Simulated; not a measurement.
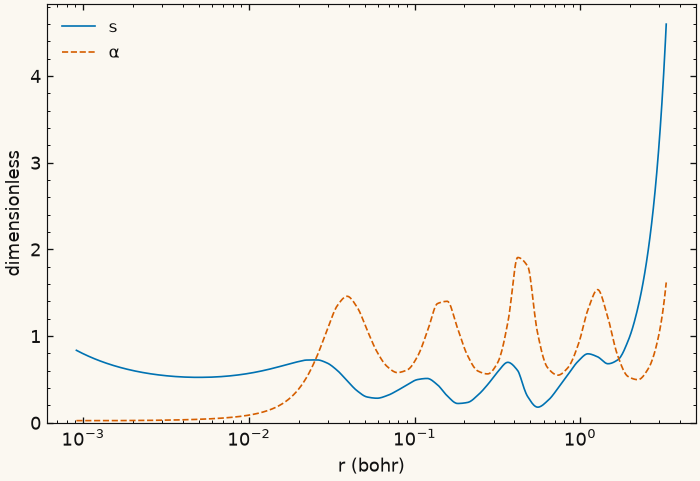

System: the caesium ion Cs⁴⁺, configuration [Kr] 4d10 5s2 5p3 (high spin). Level of theory: scalar-relativistic Kohn-Sham, PBE, spin-polarised, spherical densities, finite nucleus. Computed with the in-house radial solver.

```
Z 55
configuration [Kr] 4d10 5s2 5p3
relativity scalar-relativistic
functional pbe,pbe
spin polarised
nucleus finite rms 4.8041 fm
c 137.035999084
```

The run was one of a batch (task.json lists them), launched with:
```bash
python run_ks.py task.json out
```

The plot shows the reduced density gradient s and the kinetic indicator α = (τ − τW)/τunif, the ingredients of GGAs and meta-GGAs.

> What does the plot show?

s starts near 0.83 at the inner end, has maxima between the shells at r = 0.026 bohr (0.72), 0.12 bohr (0.51), 0.37 bohr (0.70) and 1.1 bohr (0.79), and grows in the tail, to 4.6 at 3.3 bohr. α peaks at r = 0.039 bohr (1.5), 0.16 bohr (1.4), 0.42 bohr (1.9) and 1.3 bohr (1.5), where shells overlap, and is small where one s orbital dominates. In the tail α rises again, to 1.6 at the end, as it does where the highest occupied level has l > 0.

Run time: the run behind this took 0.19 s of wall time on one thread (processor not recorded).
